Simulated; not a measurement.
**WC+ (quartet): one geometry, many settings**

What do other methods and options give for WC+ (quartet) at this geometry, and how long do they take?

Method: the settings change from run to run; program: unnamed code, Gaussian basis.

19 further runs of the same task are left out: 5 for a known fault of the program, 8 that didn't finish, 6 set aside as unsound or not needed. Runs told in other sessions of the task aren't counted.

**1. The geometry**

The geometry is a PBE0/def2-TZVP stationary point (not a proven minimum). No spin-orbit coupling is included. Elements past krypton take def2 core potentials.

2 atoms, charge 1, spin multiplicity 4.

Atoms are counted from 1 here; the program's logs count them from 0.

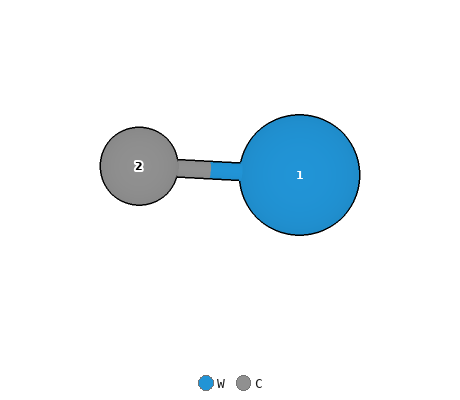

The geometry (tungsten blue, carbon grey); atoms are numbered from 1 in the order of the file.

**2. MP2 on ROHF/def2-SVP**

The input, in.yaml:

```yaml
crystal:
  periodic: [false, false, false]
  atoms:
    - {symbol: W, position_ang: [0.000000, 0.000000, 0.000000]}
    - {symbol: C, position_ang: [0.000000, 0.000000, 1.723600]}
basis:
  gaussian: {orbitals: def2-SVP, fitting: {mean_field: def2-universal-jkfit}}
total_charge: 1
magnetization: {spin_polarized: false, initial_magnetization: 3}
correlation: {method: mp2, electrons: outside_noble_gas}
accuracy: high
```

Command:

```console
$ dft run in.yaml --threads 1 --pin off --events-out ev --progress --plain --max-ram 2393MiB
```

Standard output:

```text
Functional definition: HF
  name "HF"
  cite "Fock, Z. Phys. 61, 126 (1930) doi:10.1007/BF01340294"
  parent pbe
  exchange = exact_x
  correlation = 0
302 factors; integrals over basis functions are off by at most 9.3e-2 eV
mean field evaluation 1: about -2817.0036 eV, gradient 4.5e1 eV
mean field evaluation 2: about -2807.0294 eV, gradient 6.9e1 eV
mean field evaluation 4: about -2822.6382 eV, gradient 2.4e0 eV
mean field evaluation 8: about -2822.7245 eV, gradient 1.5e-4 eV
mean field evaluation 16: about -2822.4016 eV, gradient 1.3e-7 eV
mean field evaluation 32: about -2820.6806 eV, gradient 1.3e-4 eV
mean field evaluation 64: about -2822.7108 eV, gradient 1.8e0 eV
mean field evaluation 96: about -2822.0425 eV, gradient 3.9e-1 eV
mean field evaluation 128: about -2821.1551 eV, gradient 1.2e0 eV
mean field -2822.72449372 eV, -103.7332118329 hartree, gradient 3.8e-9 eV, S^2 3.750000; 16 other end points of the search recorded, 0 dependent functions left out
mean field evaluation 160: about -2823.2339 eV, gradient 1.3e0 eV
unrestricted determinant -2823.28009883 eV, -103.7536299439 hartree, S^2 4.4239
5 core orbitals not correlated: weight in the atoms' cores, before any rotation towards them, 0.993 or more for the frozen orbitals, at most 0.005 for the correlated occupied ones
reference -2822.72449372 eV, -103.7332118329 hartree; 6, 3 occupied and 35, 38 virtual orbitals, 302 factors
second order -6.69329812 eV of doubles, -0.07597713 eV of singles
Total energy: -2829.49376897 eV, -103.9819781098 hartree
```

Run time: 2 s. Hardware: 1 thread of Arm Neoverse V2, shared host.

**3. MP2 on ROHF/def2-SVP**

The input, in.yaml:

```yaml
crystal:
  periodic: [false, false, false]
  atoms:
    - {symbol: W, position_ang: [0.000000, 0.000000, 0.000000]}
    - {symbol: C, position_ang: [0.000000, 0.000000, 1.723600]}
basis:
  gaussian: {orbitals: def2-SVP}
total_charge: 1
magnetization: {spin_polarized: false, initial_magnetization: 3}
correlation: {method: mp2, electrons: all}
```

Same command.

Standard output, shortened:

```text
Functional definition: HF
  name "HF"
  cite "Fock, Z. Phys. 61, 126 (1930) doi:10.1007/BF01340294"
  parent pbe
[...]
463 factors; integrals over basis functions are off by at most 1.1e-3 eV
[...]
mean field -2822.72513942 eV, -103.7332355618 hartree, gradient 2.6e-6 eV, S^2 3.750000; 16 other end points of the search recorded, 0 dependent functions left out
unrestricted determinant -2823.28073219 eV, -103.7536532196 hartree, S^2 4.4239
reference -2822.72513942 eV, -103.7332355618 hartree; 11, 8 occupied and 35, 38 virtual orbitals, 463 factors
second order -10.29707940 eV of doubles, -0.14175549 eV of singles
Total energy: -2833.16397430 eV, -104.1168556681 hartree
```

It took 1.8 s on 1 thread of Arm Neoverse V2, shared host.

**4. NEVPT2(5,4)/def2-SVP**

The input, in.yaml:

```yaml
crystal:
  periodic: [false, false, false]
  atoms:
    - {symbol: W, position_ang: [0.000000, 0.000000, 0.000000]}
    - {symbol: C, position_ang: [0.000000, 0.000000, 1.723600]}
basis:
  gaussian: {orbitals: def2-SVP, fitting: {mean_field: def2-universal-jkfit}}
total_charge: 1
magnetization: {spin_polarized: false, initial_magnetization: 3}
correlation: {method: sc_nevpt2, electrons: outside_noble_gas, active_space: {window: {electrons: 5, orbitals: 4}}}
scf: {lower_state_search: off}
```

The command is unchanged.

Standard output, shortened:

```text
Functional definition: HF
  name "HF"
  cite "Fock, Z. Phys. 61, 126 (1930) doi:10.1007/BF01340294"
  parent pbe
[...]
302 factors; integrals over basis functions are off by at most 9.3e-2 eV
[...]
mean field -2822.72449384 eV, -103.7332118371 hartree, gradient 1.9e-6 eV, S^2 3.750000; 0 other end points of the search recorded, 0 dependent functions left out
reference -2822.72449384 eV, -103.7332118371 hartree; 11, 8 occupied and 35, 38 virtual orbitals, 302 factors
state -2822.72449384 eV, -103.7332118371 hartree
state -2822.72449384 eV, -103.7332118371 hartree; corrected -2829.19673159 eV, -103.9710621877 hartree
WARN: 1 active orbitals are nearly empty or full. The corrections depend on them more than the energy does, and are more stable in an active space without them
Total energy: -2829.19673159 eV, -103.9710621877 hartree
Checks for a lower state left out: stability, starts, cluster_reference, orbital_swaps, neighbouring_geometries, increment
```

Wall time 0.33 s (1 thread of Arm Neoverse V2, shared host).

From the report: 1 determinant; active occupations 2.00, 1.00, 1.00, 1.00. The report marks this result as in doubt.

**5. CASSCF(5,6)/def2-SVP**

The input, in.yaml:

```yaml
crystal:
  periodic: [false, false, false]
  atoms:
    - {symbol: W, position_ang: [0.000000, 0.000000, 0.000000]}
    - {symbol: C, position_ang: [0.000000, 0.000000, 1.723600]}
basis:
  gaussian: {orbitals: def2-SVP}
total_charge: 1
magnetization: {spin_polarized: false, initial_magnetization: 3}
correlation: {active_space: {window: {electrons: 5, orbitals: 6}}}
```

Launched as before.

Standard output, shortened:

```text
Functional definition: HF
  name "HF"
  cite "Fock, Z. Phys. 61, 126 (1930) doi:10.1007/BF01340294"
  parent pbe
[...]
463 factors; integrals over basis functions are off by at most 1.1e-3 eV
[...]
mean field -2822.72513942 eV, -103.7332355618 hartree, gradient 2.6e-6 eV, S^2 3.750000; 16 other end points of the search recorded, 0 dependent functions left out
reference -2822.72513942 eV, -103.7332355618 hartree; 11, 8 occupied and 35, 38 virtual orbitals, 463 factors
state -2823.95266767 eV, -103.7783463928 hartree
Total energy: -2823.95266767 eV, -103.7783463928 hartree
```

Run time: 8 s. Hardware: 1 thread of Arm Neoverse V2, shared host.

From the report: 90 determinants; active occupations 1.89, 1.00, 1.00, 0.99, 0.11, 0.01.

**6. CCSD on ROHF/def2-SVP**

Edit in.yaml of step 5 so:

```diff
@@ -9,2 +9,3 @@
 magnetization: {spin_polarized: false, initial_magnetization: 3}
-correlation: {active_space: {window: {electrons: 5, orbitals: 6}}}
+correlation: {method: ccsd, electrons: outside_noble_gas, diis_vectors: 1}
+output: {forces: true}
```

Same command.

Standard output, shortened:

```text
Functional definition: HF
  name "HF"
  cite "Fock, Z. Phys. 61, 126 (1930) doi:10.1007/BF01340294"
  parent pbe
[...]
463 factors; integrals over basis functions are off by at most 1.1e-3 eV
[...]
mean field -2822.72513942 eV, -103.7332355618 hartree, gradient 2.6e-6 eV, S^2 3.750000; 27 other end points of the search recorded, 0 dependent functions left out
[...]
determinant -2822.72513942 eV, -103.7332355618 hartree, with singles and doubles -2829.30621367 eV, -103.9750855799 hartree
determinant -2822.40228146 eV, -103.7213707506 hartree, with singles and doubles -2829.18189279 eV, -103.9705168718 hartree
determinant -2822.04832662 eV, -103.7083631504 hartree, with singles and doubles -2828.59453720 eV, -103.9489319517 hartree
determinant -2821.80860802 eV, -103.6995536543 hartree, with singles and doubles -2828.22962642 eV, -103.9355217280 hartree
[...]
unrestricted determinant -2823.28073219 eV, -103.7536532196 hartree, S^2 4.4239
5 core orbitals not correlated: weight in the atoms' cores, before any rotation towards them, 0.993 or more for the frozen orbitals, at most 0.005 for the correlated occupied ones
reference -2822.72513942 eV, -103.7332355618 hartree; 6, 3 occupied and 35, 38 virtual orbitals, 463 factors
second order -6.69239622 eV of doubles, -0.07597749 eV of singles
cycle   1  -6.58686405 eV  change   -2.5e-7 eV  update   2.1e-6
[...]
cycle   6  -6.58686173 eV  change   -1.1e-7 eV  update   1.3e-7
WARN: the results are in doubt because among natural orbitals full CI differs from the method by -0.126 eV
[...]
Total energy: -2829.31200115 eV, -103.9752982657 hartree
Atom 0 at     0.000000     0.000000     0.000000 Å, force     0.000000    -0.000000    -1.604863 eV/Å
Atom 1 at     0.000000     0.000000     1.723600 Å, force    -0.000000     0.000000     1.604863 eV/Å
Dipole moment:    -0.000000    -0.000000    -0.405679 e Å
In doubt: among natural orbitals full CI differs from the method by -0.126 eV
```

Wall time 14 s (1 thread of Arm Neoverse V2, shared host).

From the report: correlation -6.5869 eV; T1 0.035; largest double amplitude 0.07. The program marks this result as in doubt; its last lines say why.

**7. All runs side by side**

 † marks a result that the program doubts.

```
                  level         correlated  functions  energy (eV)    time
   MP2 on ROHF/def2-SVP  outside noble gas         46   -2829.4938     2 s
   MP2 on ROHF/def2-SVP                all         46   -2833.1640   1.8 s
 NEVPT2(5,4)/def2-SVP †  outside noble gas         46   -2829.1967  0.33 s
   CASSCF(5,6)/def2-SVP                            46   -2823.9527     8 s
CCSD on ROHF/def2-SVP †  outside noble gas         46   -2829.3120    14 s
```

**8. Summary of results**

| quantity | value |
| --- | --- |
| runs | 5 |
| quickest | NEVPT2(5,4)/def2-SVP †, 0.33 s |
| slowest | CCSD on ROHF/def2-SVP †, 14 s |

In words: Total energies in different bases, with other cores or another treatment of relativity can't be set against each other. CCSD on ROHF/def2-SVP † took 44 times as long as NEVPT2(5,4)/def2-SVP †; the jobs differ in more than the method.
